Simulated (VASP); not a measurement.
# A VASP study of Sr3Cr2O8 (AM05 + U): structure first, properties next

What structure and properties does AM05 + U give Sr3Cr2O8, and how near are they to the measured ones? The steps: full relaxation (AM05 + U), single point with fields (AM05 + U), bands along the symmetry lines (AM05 + U) and density of states (AM05 + U). The start is a cell from a database of measured crystal structures.

Main program and level: VASP 6.6.1; AM05, DFT+U (Cr d 4 eV), spin-polarised from a ferromagnetic start; plane waves and PAW (Sr_sv, Cr_pv, O).

**What experiment says.**

For Sr3Cr2O8, rhombohedral high-temperature phase (solid state reaction in air, quenched, 295 K), “Orbital ordering promotes weakly-interacting S=1/2 dimers in the triangular lattice compound Sr3Cr2O8” (2008, arxiv:0807.0877) gives, by neutron powder diffraction, Rietveld: lattice constant a (a, hexagonal setting) 5.57218 ± 5e-05 Å [room-temperature average structure with anomalously large apical-oxygen displacement …]; lattice constant c (c, hexagonal setting) 20.1703 ± 0.0003 Å [room-temperature average structure with anomalously large apical-oxygen displacement …].

## (1) Starting point

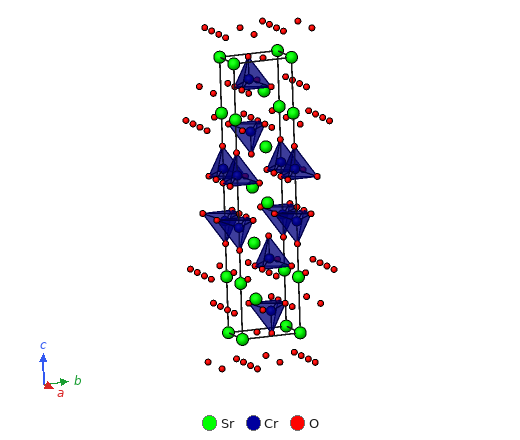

The starting structure, seen slightly off an axis (strontium green, chromium blue, oxygen red). This picture shows the conventional cell, with its axes. Some periodic images of atoms are drawn too.

## (2) Full relaxation (AM05 + U)

Properties are meant for the cell that this level of theory prefers, so cell and atoms are relaxed first (ISIF = 3) until forces and stress are small; EDIFFG sets the threshold. AM05 is built from the electron gas and the surface model, and does well on lattice constants. A Hubbard U penalises fractional filling of the localised shell, which semilocal functionals favour.

File INCAR:

```
SYSTEM = Sr3Cr2O8
PREC = Accurate
ENCUT = 520
EDIFF = 1E-06
NELM = 100
ISMEAR = 0
SIGMA = 0.05
LREAL = .FALSE.
ALGO = Normal
GGA = AM
NBANDS = 74
ISPIN = 2
MAGMOM = 0 0 0 3 3 0 0 0 0 0 0 0 0
LDAU = .TRUE.
LDAUTYPE = 2
LDAUL = -1 2 -1
LDAUU = 0 4 0
LDAUJ = 0 0 0
LDAUPRINT = 1
LASPH = .TRUE.
LMAXMIX = 4
LORBIT = 11
LWAVE = .FALSE.
LCHARG = .FALSE.
KPAR = 8
IBRION = 2
NSW = 60
ISIF = 3
EDIFFG = -0.01
```

File POSCAR:

```
Sr3Cr2O8
1.0
    2.7810000000      1.6056110986      6.7403300000
   -2.7810000000      1.6056110986      6.7403300000
    0.0000000000     -3.2112221972      6.7403300000
Sr Cr O
3 2 8
Direct
    0.0000000000      0.0000000000      0.0000000000
    0.2030000000      0.2030000000      0.2030000000
    0.7970000000      0.7970000000      0.7970000000
    0.4050000000      0.4050000000      0.4050000000
    0.5950000000      0.5950000000      0.5950000000
    0.3230000000      0.3230000000      0.3230000000
    0.6770000000      0.6770000000      0.6770000000
    0.7330000000      0.2250000000      0.7330000000
    0.7330000000      0.7330000000      0.2250000000
    0.2250000000      0.7330000000      0.7330000000
    0.2670000000      0.7750000000      0.2670000000
    0.7750000000      0.2670000000      0.2670000000
    0.2670000000      0.2670000000      0.7750000000
```

File KPOINTS:

```
Automatic mesh
0
Gamma
6 6 6
0 0 0
```

Potentials, in the order of the species: Sr_sv, Cr_pv and O (PBE family, release 64).

Command:

```bash
$ mpirun -np 8 vasp_std
```

Output:

```text
[banner, memory and clock lines left out]
running    8 mpi-ranks, on    1 nodes
 distrk:  each k-point on    1 cores,    8 groups
 distr:  one band on    1 cores,    1 groups

 POSCAR found type information on POSCAR SrCrO
 POSCAR found :  3 types and      13 ions
|                                                                             |
|           W    W    AA    RRRRR   N    N  II  N    N   GGGG   !!!           |
|           W    W   A  A   R    R  NN   N  II  NN   N  G    G  !!!           |
|           W    W  A    A  R    R  N N  N  II  N N  N  G       !!!           |
|           W WW W  AAAAAA  RRRRR   N  N N  II  N  N N  G  GGG   !            |
|           WW  WW  A    A  R   R   N   NN  II  N   NN  G    G                |
|           W    W  A    A  R    R  N    N  II  N    N   GGGG   !!!           |
|                                                                             |
|     For optimal performance we recommend to set                             |
|       NCORE = 2 up to number-of-cores-per-socket                            |
|     NCORE specifies how many cores store one orbital (NPAR=cpu/NCORE).      |
|     This setting can greatly improve the performance of VASP for DFT.       |
|     The default, NCORE=1 might be grossly inefficient on modern             |
|     multi-core architectures or massively parallel machines. Do your        |
|     Unfortunately you need to use the default for GW and RPA                |
|     calculations (for HF NCORE is supported but not extensively tested      |
|     yet).                                                                   |
|                                                                             |

|                                                                             |
|               ----> ADVICE to this user running VASP <----                  |
|                                                                             |
|     You enforced a specific xc type in the INCAR file but a different       |
|     [... a line on the potential file left out ...]
|     I HOPE YOU KNOW WHAT YOU ARE DOING!                                     |
|                                                                             |

 LDA part: xc-table for (Slater+PW92), standard interpolation
 POSCAR, INCAR and KPOINTS ok, starting setup
 FFT: planning ... GRIDC
 FFT: planning ... GRID_SOFT
 FFT: planning ... GRID
 WAVECAR not read
 entering main loop
       N       E                     dE             d eps       ncg     rms          rms(c)
DAV:   1     0.977878303238E+03    0.97788E+03   -0.53625E+04  9488   0.141E+03
DAV:   2    -0.224668988616E+02   -0.10003E+04   -0.94426E+03 10600   0.387E+02
DAV:   3    -0.110827534954E+03   -0.88361E+02   -0.87074E+02 12188   0.122E+02
DAV:   4    -0.113716373988E+03   -0.28888E+01   -0.28642E+01 14344   0.193E+01
DAV:   5    -0.113851460067E+03   -0.13509E+00   -0.13497E+00 14176   0.328E+00    0.657E+01
DAV:   6    -0.110895633633E+03    0.29558E+01   -0.20010E+02 12042   0.816E+01    0.628E+01
DAV:   7    -0.931371357067E+02    0.17758E+02   -0.14296E+02 10894   0.903E+01    0.309E+01
DAV:   8    -0.890700900317E+02    0.40670E+01   -0.17132E+01 11776   0.204E+01    0.111E+01
DAV:   9    -0.886200267790E+02    0.45006E+00   -0.16221E+00 14312   0.724E+00    0.669E+00
DAV:  10    -0.886440496504E+02   -0.24023E-01   -0.29825E-01 11854   0.254E+00    0.338E+00
DAV:  11    -0.886473898089E+02   -0.33402E-02   -0.12371E-01 11988   0.216E+00    0.932E-01
DAV:  12    -0.886458242727E+02    0.15655E-02   -0.18767E-02 12180   0.750E-01    0.500E-01
DAV:  13    -0.886452071835E+02    0.61709E-03   -0.20146E-03 14304   0.275E-01    0.266E-01
DAV:  14    -0.886452439926E+02   -0.36809E-04   -0.11571E-03 11748   0.216E-01    0.868E-02
DAV:  15    -0.886453447352E+02   -0.10074E-03   -0.23970E-04 11920   0.618E-02    0.402E-02
DAV:  16    -0.886453674767E+02   -0.22742E-04   -0.37636E-05 12374   0.308E-02    0.195E-02
DAV:  17    -0.886453735531E+02   -0.60764E-05   -0.86422E-06 11024   0.166E-02    0.115E-02
DAV:  18    -0.886453742541E+02   -0.70106E-06   -0.29059E-06  9692   0.103E-02
   1 F= -.88645374E+02 E0= -.88639499E+02  d E =-.886454E+02  mag=     2.0001
 curvature:   0.00 expect dE= 0.000E+00 dE for cont linesearch  0.000E+00
 trial: gam= 0.00000 g(F)=  0.907E+00 g(S)=  0.987E-01 ort = 0.000E+00 (trialstep = 0.100E+01)
 search vector abs. value=  0.101E+01
 bond charge predicted
       N       E                     dE             d eps       ncg     rms          rms(c)
DAV:   1    -0.859948463604E+02    0.26505E+01   -0.21836E+02 11822   0.125E+02    0.110E+01
DAV:   2    -0.881434380015E+02   -0.21486E+01   -0.26001E+01  9692   0.213E+01    0.716E+00
DAV:   3    -0.880987431671E+02    0.44695E-01   -0.11985E+00 12866   0.734E+00    0.706E+00
DAV:   4    -0.879717535425E+02    0.12699E+00   -0.42111E-01 12028   0.499E+00    0.172E+00
DAV:   5    -0.879669826758E+02    0.47709E-02   -0.10878E-01 13916   0.229E+00    0.130E+00
DAV:   6    -0.879678383220E+02   -0.85565E-03   -0.18811E-02 12544   0.753E-01    0.656E-01
DAV:   7    -0.879690380492E+02   -0.11997E-02   -0.62108E-03 12862   0.337E-01    0.312E-01
DAV:   8    -0.879690408826E+02   -0.28334E-05   -0.16148E-03 13166   0.173E-01    0.102E-01
DAV:   9    -0.879690741699E+02   -0.33287E-04   -0.24212E-04 11268   0.644E-02    0.627E-02
DAV:  10    -0.879690773148E+02   -0.31449E-05   -0.24117E-05 13668   0.282E-02    0.305E-02
DAV:  11    -0.879690826592E+02   -0.53444E-05   -0.11608E-05 13896   0.153E-02    0.126E-02
DAV:  12    -0.879690837888E+02   -0.11296E-05   -0.27857E-06  9128   0.778E-03    0.663E-03
DAV:  13    -0.879690836384E+02    0.15042E-06   -0.70591E-07  6216   0.425E-03
   2 F= -.87969084E+02 E0= -.87962125E+02  d E =0.676291E+00  mag=     2.0000
[... from here on, the cycles between the ionic steps are left out ...]
   3 F= -.88797142E+02 E0= -.88790587E+02  d E =-.151767E+00  mag=     2.0000
   4 F= -.88794421E+02 E0= -.88787828E+02  d E =0.272052E-02  mag=     2.0000
   5 F= -.88808362E+02 E0= -.88801785E+02  d E =-.112201E-01  mag=     2.0000
   6 F= -.88812643E+02 E0= -.88806055E+02  d E =-.428169E-02  mag=     2.0000
   7 F= -.88813039E+02 E0= -.88806449E+02  d E =-.467733E-02  mag=     2.0000
   8 F= -.88814949E+02 E0= -.88808301E+02  d E =-.190994E-02  mag=     2.0000
   9 F= -.88814949E+02 E0= -.88808301E+02  d E =-.190984E-02  mag=     2.0000
  10 F= -.88815386E+02 E0= -.88808735E+02  d E =-.436745E-03  mag=     2.0000
  11 F= -.88815475E+02 E0= -.88808824E+02  d E =-.526207E-03  mag=     2.0000
  12 F= -.88815446E+02 E0= -.88808792E+02  d E =-.496651E-03  mag=     2.0000
  13 F= -.88815498E+02 E0= -.88808846E+02  d E =-.548645E-03  mag=     2.0000
  14 F= -.88815826E+02 E0= -.88809181E+02  d E =-.328462E-03  mag=     2.0000
  15 F= -.88815755E+02 E0= -.88809130E+02  d E =-.257658E-03  mag=     2.0000
  16 F= -.88815938E+02 E0= -.88809303E+02  d E =-.440222E-03  mag=     2.0000
  17 F= -.88816085E+02 E0= -.88809446E+02  d E =-.147509E-03  mag=     2.0000
  18 F= -.88816090E+02 E0= -.88809452E+02  d E =-.152569E-03  mag=     2.0000
  19 F= -.88816277E+02 E0= -.88809646E+02  d E =-.186683E-03  mag=     2.0000
  20 F= -.88816439E+02 E0= -.88809827E+02  d E =-.348280E-03  mag=     2.0000
  21 F= -.88816431E+02 E0= -.88809831E+02  d E =0.766467E-05  mag=     2.0000
 trial-energy change:    0.000008  1 .order   -0.000001   -0.000114    0.000113
 step:   0.3908(harm=  0.4387)  dis= 0.00060  next Energy=   -88.816464 (dE=-0.249E-04)
 bond charge predicted
       N       E                     dE             d eps       ncg     rms          rms(c)
DAV:   1    -0.888164476286E+02   -0.16849E-04   -0.13387E-02 11664   0.946E-01    0.988E-02
DAV:   2    -0.888164827531E+02   -0.35125E-04   -0.10425E-03  9892   0.153E-01    0.490E-02
DAV:   3    -0.888164811719E+02    0.15812E-05   -0.11024E-04 11730   0.779E-02    0.677E-02
DAV:   4    -0.888164646622E+02    0.16510E-04   -0.31144E-05 12104   0.443E-02    0.223E-02
DAV:   5    -0.888164642093E+02    0.45293E-06   -0.47177E-06 12928   0.981E-03
  22 F= -.88816464E+02 E0= -.88809857E+02  d E =-.255618E-04  mag=     2.0000
 curvature:  -0.58 expect dE=-0.109E-04 dE for cont linesearch -0.139E-06
 trial: gam= 0.10991 g(F)=  0.111E-04 g(S)=  0.782E-05 ort =-0.919E-05 (trialstep = 0.776E+00)
 search vector abs. value=  0.211E-04
 reached required accuracy - stopping structural energy minimisation
```

Run time: 39 min. Hardware: 8 MPI ranks of Intel Xeon Platinum 8488C (Sapphire Rapids), shared host; peak memory 8.2 GiB.

The logs omit lines about the potential files and the build; timing stands in the text.

(Continued in part 2 of 4.)

[Lines on the potential files, build, host, timing and source positions are cut from VASP's logs without a mark.]

[Logs are printed without paths, hosts, clocks, repeated set-up lines and the standing remarks that a program may print on its own settings, such as how far it seeks lower states.]

[Hosts, paths, dates, database ids (printed as entryN), source tags and the programs' standing remarks are cut or masked in the printed files.]

[A measured line is paired with the nearest computed mode of its activity, which favours agreement.]

[In band tables of VASP the shares of atoms and orbitals are scaled to a sum of 1 inside the atoms' spheres.]
